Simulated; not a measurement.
# Ba vacancy in BaZrO₃: how the atoms around it move

A Ba vacancy in BaZrO₃, a crystal with space group I4/mcm: charge state −2, in a supercell of 39 atoms. The atoms were relaxed with PBEsol.

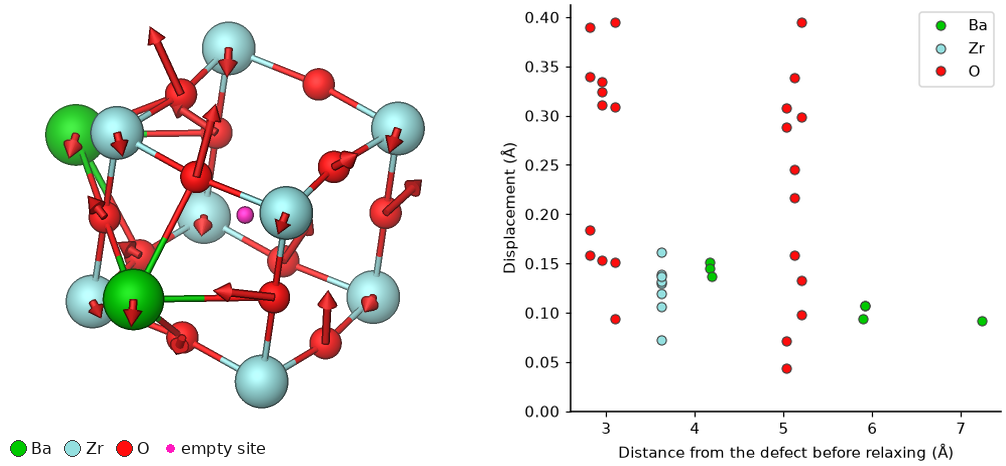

Left: the surroundings of the defect before relaxing, with arrows 4 times as long as the displacements. Right: how far each atom moves.

The nearest neighbours of the empty site are twelve O. Some of them move toward it and others away: O from 2.82–3.10 Å to 2.87–3.24 Å. The largest displacement is 0.40 Å; beyond 4.2 Å, half the shortest distance between a defect and its periodic image, no atom moves by more than 0.40 Å.

Run time: 35 s on 4 threads of Arm Neoverse V2, shared host (relaxation of atoms, PBEsol, Ba7Zr8O24, 39 atoms, charge -2, k-mesh 1×1×1, cutoff 420 eV).
